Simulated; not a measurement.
# Debugging a many-body input for CdWO4 (P2/c)

What is wrong with this input for CdWO4 (P2/c)?

Method: G0W0 on LDA, plane waves, PAW.

**1. Starting point**

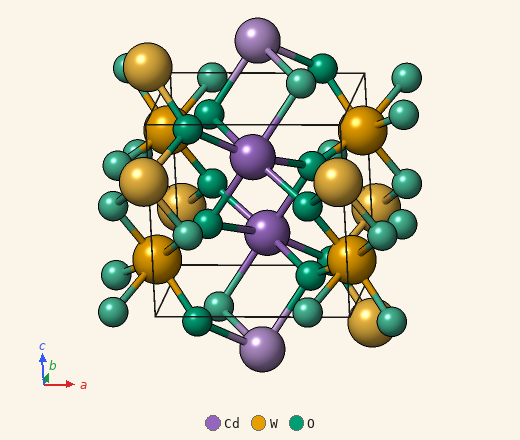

Start, viewed slightly off an axis; cadmium purple, tungsten orange, oxygen teal. Some periodic images of atoms are drawn too.

The cell and positions come from the Crystallography Open Database and are kept as given unless a step says otherwise. Spin-orbit coupling is left out unless a step names it. The default PAW set here is soft_2. Its files were made with PBE.

**2. First try**

input.yaml reads:

```yaml
crystal:
  lattice:
    - [5.04, 0.0, 0.0]
    - [0.0, 5.8701, 0.0]
    - [-0.1309573182, 0.0, 5.0824131071]
  atoms:
    - { symbol: Cd, position: [0.5, 0.69729, 0.25] }
    - { symbol: Cd, position: [0.5, 0.30271, 0.75] }
    - { symbol: W, position: [0.0, 0.17855, 0.25] }
    - { symbol: W, position: [0.0, 0.82145, 0.75] }
    - { symbol: O, position: [0.2018, 0.0955, 0.9504] }
    - { symbol: O, position: [0.7982, 0.0955, 0.5496] }
    - { symbol: O, position: [0.7982, 0.9045, 0.0496] }
    - { symbol: O, position: [0.2018, 0.9045, 0.4504] }
    - { symbol: O, position: [0.242, 0.3703, 0.3839] }
    - { symbol: O, position: [0.758, 0.3703, 0.1161] }
    - { symbol: O, position: [0.758, 0.6297, 0.6161] }
    - { symbol: O, position: [0.242, 0.6297, 0.8839] }
kpoints:
  mp_grid: { grid: [2, 2, 2] }
hamiltonian:
  xc: lda
scf:
  occupations: { method: fixed }
gw:
  n_empty_bands: 4
  ecut_chi: 40
  qp_bands: [v4, c4]
  qp_kpoints: band_edges
  screening: { model: contour_deformation }
```

Started as:

```
$ dft run input.yaml --threads 24 --pin off --max-ram 82944MiB --backend cuda --events-out ev --progress --plain --runs-dir out --devices 1 --max-vram 78GiB
```

Numbers of over 12 decimals in the logs are rounded to 6 here.

Log:

```text
GPUs: using 1 of 1 available (devices: 1).
Engine: dft, aarch64-unknown-linux-gnu
Pseudopotentials: kind: paw
Pseudopotential: Cd, paw, valence charge 20, recommended cutoff 420 eV (normal), Cd.paw
Pseudopotential: W, paw, valence charge 14, recommended cutoff 420 eV (normal), W.paw
Pseudopotential: O, paw, valence charge 6, recommended cutoff 420 eV (normal), O.paw
Functional definition: SPW92
  exchange = slater_x
  correlation = pw_c
[...]
Crystal: 12 atoms, lattice volume = 150.365 Å³
Basis set: ecut = 420 eV, 2943 PW (Γ)
Bands: 70, of which v1, the nominal top of the filled ones, is band 58 counted from 1 (57 counted from 0)
Symmetry: 4 space group operations
Space group: P2/c (ITA 13), of the structure as read, at distance tolerance 5.3e-5 Å
k-points: 8
Non-local potential: Cd, projectors of the file, l = 0: 3, l = 1: 2, l = 2: 2, l = 3: 1
Non-local potential: W, projectors of the file, l = 0: 3, l = 1: 2, l = 2: 2, l = 3: 1
Non-local potential: O, projectors of the file, l = 0: 2, l = 1: 2, l = 2: 1
PAW form: soft (Blöchl's): semilocal exchange-correlation on the pseudo side does not see the compensation charge
PAW frozen core: Cd, regenerated for the run's functional, and the local potential with it (the file was generated under x = pbe(κ = 0.804, μ = 0.219515), c = pbe(β = 0.066725))
PAW frozen core: W, regenerated for the run's functional, and the local potential with it (the file was generated under x = pbe(κ = 0.804, μ = 0.219515), c = pbe(β = 0.066725))
PAW frozen core: O, regenerated for the run's functional, and the local potential with it (the file was generated under x = pbe(κ = 0.804, μ = 0.219515), c = pbe(β = 0.066725))
PAW one-centre angular grid: Cd, 590 points (default); XC on 64 Gauss nodes
PAW one-centre angular grid: W, 590 points (default); XC on 64 Gauss nodes
PAW one-centre angular grid: O, 110 points (default); XC on 64 Gauss nodes
Initial density: superposition of atomic densities (neutral atoms: chi_scale 0, normalization atom), corrected by the library's trained network
Initial wavefunctions: pseudopotential atomic-orbital guess
[...]
Functional: x = slater, c = lda
SCF iter   1: F=—  HF=-40940.144297 eV  |F-HF|=—  |Δ(HF+E_count)|=         —  Δρ=2.14e-2  dr2=6.46e-1  ethr=1.77e-3  ⟨swp⟩=4.8  Hψ=1897  notcnv=0  defer=72
preconditioner: auto → Resta (q_TF=auto, 2.613 Å⁻¹)  ε∞=6.7  [insulator: Δε(μ)=2.733 eV  Ē_g=11.633 eV  n_scr=40 (ndim 8)  ℏωp=27.8 eV  f_vac=0.057  ε∞_Penn≈6.7]
SCF iter   2: F=—  HF=-40940.012421 eV  |F-HF|=—  |Δ(HF+E_count)|=   1.32e-1  Δρ=7.18e-3  dr2=7.34e-2  ethr=5.57e-4  ⟨swp⟩=2.0  Hψ=870  notcnv=0  defer=68
SCF iter   3: F=—  HF=-40939.999232 eV  |F-HF|=—  |Δ(HF+E_count)|=   1.32e-2  Δρ=2.83e-3  dr2=1.01e-2  ethr=6.33e-5  ⟨swp⟩=2.0  Hψ=800  notcnv=0  defer=77
SCF iter   4: F=—  HF=-40939.996768 eV  |F-HF|=—  |Δ(HF+E_count)|=   2.46e-3  Δρ=1.25e-3  dr2=2.29e-3  ethr=8.72e-6  ⟨swp⟩=2.0  Hψ=777  notcnv=0  defer=79
SCF iter   5: F=—  HF=-40939.996372 eV  |F-HF|=—  |Δ(HF+E_count)|=   3.95e-4  Δρ=3.62e-4  dr2=1.46e-4  ethr=1.97e-6  ⟨swp⟩=2.0  Hψ=800  notcnv=0  defer=80
SCF iter   6: F=—  HF=-40939.996378 eV  |F-HF|=—  |Δ(HF+E_count)|=   5.97e-6  Δρ=1.09e-4  dr2=1.54e-5  ethr=1.26e-7  ⟨swp⟩=2.0  Hψ=709  notcnv=0  defer=41
SCF iter   7: F=—  HF=-40939.996384 eV  |F-HF|=—  |Δ(HF+E_count)|=   6.01e-6  Δρ=2.99e-5  dr2=1.45e-6  ethr=1.33e-8  ⟨swp⟩=2.2  Hψ=836  notcnv=0  defer=40
SCF iter   8: F=-40939.996385 eV  HF=-40939.996385 eV  |F-HF|=3.60e-9  |Δ(HF+E_count)|=   6.50e-7  Δρ=5.78e-6  dr2=7.94e-8  ethr=8.62e-11  ⟨swp⟩=9.1  Hψ=2114  notcnv=0
SCF 1 converged in 8 iterations: F = -40939.996385 eV  dr2 = 7.94e-8
[...]
NSCF: frozen V_eff on 8 k-points
[...]
SCF converged after 8 iterations
[...]
1    55      8.1657   -25.7830     3.8716   -20.8917  0.7062     7.0993     7.1459  root
     1    56      8.1657   -25.7830     3.8716   -20.8917  0.7062     7.0993     7.1459  root
     1    57      8.5992   -27.6574     3.6660   -22.9255  0.7318     7.4902     7.5333  root
     1    58      8.5992   -27.6574     3.6660   -22.9255  0.7318     7.4902     7.5333  root
     1    59     12.1256   -14.3200    -2.7382   -19.9311  0.8003    15.4739    14.9984  root ?
     1    60     12.1256   -14.3200    -2.7382   -19.9311  0.8003    15.4739    14.9984  root ?
     1    61     12.6062   -16.2973    -2.9613   -22.0345  0.7677    15.8120    15.3821  root ?
     1    62     12.6062   -16.2973    -2.9613   -22.0345  0.7677    15.8120    15.3821  root ?
     2    55      7.9171   -25.9385     3.9860   -20.8031  0.6976     6.7022     6.7678  root
     2    56      8.0199   -26.9102     3.7283   -22.1045  0.7147     6.8939     6.9426  root
     2    57      8.1479   -25.7652     4.0294   -20.6673  0.7005     7.0266     7.0794  root
     2    58      8.7264   -27.6088     3.7100   -22.7510  0.7331     7.5269     7.5786  root
     2    59     11.7005   -14.9811    -2.8744   -20.7116  0.7885    14.9991    14.5566  root ?
     2    60     12.5900   -14.1986    -2.8539   -19.9450  0.7958    16.0086    15.4826  root ?
     2    61     12.5935   -16.2385    -2.9793   -22.1456  0.7831    16.1247    15.5213  root ?
     2    62     12.9288   -16.8824    -3.0830   -22.7142  0.7608    16.1084    15.6775  root ?
     3    55      8.0808   -26.8860     3.8039   -21.9796  0.7147     6.9255     6.9782  root
     3    56      8.0808   -26.8860     3.8039   -21.9796  0.7147     6.9255     6.9782  root
     3    57      8.5905   -27.7593     3.6577   -23.0024  0.7333     7.4453     7.4913  root
     3    58      8.5905   -27.7593     3.6577   -23.0024  0.7333     7.4453     7.4913  root
     3    59     12.0927   -15.1115    -2.8951   -20.8366  0.7843    15.3588    14.9226  root ?
     3    60     12.0927   -15.1115    -2.8951   -20.8366  0.7843    15.3588    14.9226  root ?
     3    61     12.7843   -15.8135    -2.8664   -21.6299  0.7905    16.3300    15.7343  root ?
     3    62     12.7843   -15.8135    -2.8664   -21.6299  0.7905    16.3300    15.7343  root ?
     4    55      8.1933   -25.6418     3.9533   -20.5859  0.7011     7.0340     7.0907  root
     4    56      8.4635   -26.3171     3.9572   -21.1727  0.7105     7.2130     7.2763  root
[...]
4    59     12.3320   -16.2464    -3.0940   -22.1000  0.7623    15.5188    15.0916  root ?
     4    60     12.5000   -15.7858    -2.7003   -21.3917  0.7881    15.9439    15.4055  root ?
[...]
6    58      8.3278   -26.4233     4.0109   -21.1858  0.7078     7.0304     7.1012  root
[...]
6    62     12.8437   -14.2649    -2.5001   -20.0335  0.8062    16.3909    16.1122  root ?
     7    55      7.8850   -26.1582     3.8395   -21.2569  0.7108     6.7708     6.8233  root
     7    56      7.8850   -26.1582     3.8395   -21.2569  0.7108     6.7708     6.8233  root
     7    57      8.2786   -26.5212     3.8387   -21.5836  0.7149     7.1272     7.1798  root
     7    58      8.2786   -26.5212     3.8387   -21.5836  0.7149     7.1272     7.1798  root
     7    59     12.4243   -15.9790    -3.0201   -21.7069  0.7658    15.5201    15.1321  root ?
     7    60     12.4243   -15.9790    -3.0201   -21.7069  0.7658    15.5201    15.1321  root ?
     7    61     12.6612   -15.1838    -2.8955   -20.9631  0.7897    16.0611    15.5449  root ?
     7    62     12.6612   -15.1838    -2.8955   -20.9631  0.7897    16.0611    15.5449  root ?
```

Run time: 1.7 s. Hardware: 1 × NVIDIA GB200 (shared by 2 runs) with 24 threads of Arm Neoverse V2, shared host; peak memory 1.2 GiB.

Reading the cycles: dr2 is the Hartree energy of the density residual (eV), the measure of convergence; HF is the Harris–Foulkes estimate of the energy, which meets the free energy F at convergence.

**Diagnosis.**

The run ended normally, though the input holds a fault or crude settings.

The fault: four empty bands in G0W0. The sums over empty states are cut off almost at the gap, so screening and correlation are far from complete.

It printed a gap of 6.98 eV, which is an artefact of the settings.

**3. A better input**

G0W0 replaces the xc potential by the self-energy, built once from these orbitals. Only a window of levels is corrected, while the sums run over the empty bands that the input names.

Edit input.yaml of step 2 so:

```diff
@@ -19,3 +19,3 @@
 kpoints:
-  mp_grid: { grid: [2, 2, 2] }
+  mp_grid: { grid: [4, 2, 4] }
 hamiltonian:
@@ -25,4 +25,4 @@
 gw:
-  n_empty_bands: 4
-  ecut_chi: 40
+  n_empty_bands: 321
+  ecut_chi: 96
   qp_bands: [v4, c4]
```

Log:

```text
GPUs: using 1 of 1 available (devices: 1).
[...]
Crystal: 12 atoms, lattice volume = 150.365 Å³
Basis set: ecut = 420 eV, 2943 PW (Γ)
Bands: 70, of which v1, the nominal top of the filled ones, is band 58 counted from 1 (57 counted from 0)
Symmetry: 4 space group operations
[...]
k-points: 20 of 32
[...]
SCF iter   1: F=—  HF=-40940.150740 eV  |F-HF|=—  |Δ(HF+E_count)|=         —  Δρ=2.13e-2  dr2=6.39e-1  ethr=1.77e-3  ⟨swp⟩=4.8  Hψ=4810  notcnv=0  defer=189
[...]
SCF iter   8: F=-40940.003535 eV  HF=-40940.003535 eV  |F-HF|=1.39e-9  |Δ(HF+E_count)|=   6.49e-7  Δρ=6.18e-6  dr2=8.84e-8  ethr=8.62e-11  ⟨swp⟩=8.6  Hψ=5199  notcnv=0
SCF 1 converged in 8 iterations: F = -40940.003535 eV  dr2 = 8.84e-8
[...]
NSCF: frozen V_eff on 20 k-points
[...]
SCF converged after 8 iterations
[...]
12    62     12.8665   -16.2757    -4.3055   -22.0016  0.7685    14.3212    14.2869  root
    13    55      7.9934   -27.0389     4.5577   -22.2170  0.7439     7.7281     7.7293  root
    13    56      8.0327   -27.1557     4.6574   -22.2308  0.7452     7.7641     7.7653  root
    13    57      8.2881   -26.4397     4.6509   -21.5413  0.7386     8.0396     8.0406  root
    13    58      8.3484   -26.1819     4.6214   -21.3389  0.7394     8.1261     8.1269  root
    13    59     11.7727   -15.1993    -4.3893   -20.8821  0.7870    13.0889    13.0661  root
    13    60     12.3856   -14.6374    -4.3655   -20.3295  0.7861    13.7369    13.7122  root
    13    61     12.7822   -15.9775    -4.4573   -21.8413  0.7717    14.2222    14.1887  root
[...]
19    59     12.4191   -16.0262    -4.3300   -21.7078  0.7728    13.8001    13.7707  root
    19    60     12.4191   -16.0262    -4.3300   -21.7078  0.7728    13.8001    13.7707  root
    19    61     12.6578   -15.2865    -4.3539   -20.9702  0.7809    14.0147    13.9876  root
    19    62     12.6578   -15.2865    -4.3539   -20.9702  0.7809    14.0147    13.9876  root
```

It took 9.2 s on 1 × NVIDIA GB200 (shared by 2 runs) with 24 threads; peak memory 1.9 GiB.

Numbers from this step:

| Quantity | Value |
| --- | --- |
| bands summed | 379 |
| RPA ε∞ on this mesh (eigenvalues) | 4.721, 5.057, 5.273 |
| plane waves in the screening matrix | 313 |
| q-points in the mesh | 32 |
| G0W0 gap on the mesh | 4.449 eV |
| k of the valence top | 0, -0.5, 0 |
| k of the conduction bottom | 0, -0.5, 0 |
| starting gap on the mesh | 2.974 eV |
| Z at the valence top | 0.7493 |
| Z at the conduction bottom | 0.7886 |
| least direct G0W0 gap on the computed points | 4.449 eV |

The gap on the mesh goes from 2.97 eV to 4.45 eV, a correction of +1.47 eV. Between the two edge states, bare exchange in place of the xc potential would open the gap by 10.37 eV, and correlation takes back 8.89 eV.

**4. Summary of results**

```yaml
first_try: converged after 1.7 s
better_run: G0W0 gap on the mesh 4.45 eV (4×2×4 mesh, 321 empty bands, screening to 96 eV)
```

In words: The second run differs in: mesh, empty bands and screening cutoff (eV). Bands and cutoff are finite, so the gap is not at the basis limit. The miss can reach some tenths of an eV and take either sign; the mesh is an error of its own. The 4×2×4 mesh is coarse for this cell (its supercell is 12 Å along the shortest edge). The RPA ε∞ on it, from the LDA start, is 4.72, 5.06 and 5.27; such meshes misread the long-range screening, most where the gap is narrow. A d shell, filled or nearly so, lies near the gap. One-shot GW converges very slowly in bands there, not always from below, and on a semilocal start the gap tends to come out low; starts rich in exact exchange can overshoot instead. The many-body steps are scalar-relativistic: spin-orbit coupling is not in them.

[Paths, hosts, dates, memory and timing lines, banners, echoed tables and standing remarks are left out of the program output.]

[Logs are printed without paths, hosts, clocks, repeated set-up lines and the standing remarks that a program may print on its own settings, such as how far it seeks lower states.]

[Runs of the session that timed out or met a known fault of the program may be left out.]

[Cells called generated may have been cut or substituted from an entry of the Crystallography Open Database or the Materials Project.]

[Hosts, paths, dates, database ids (printed as entryN), source tags and the programs' standing remarks are cut or masked in the printed files.]
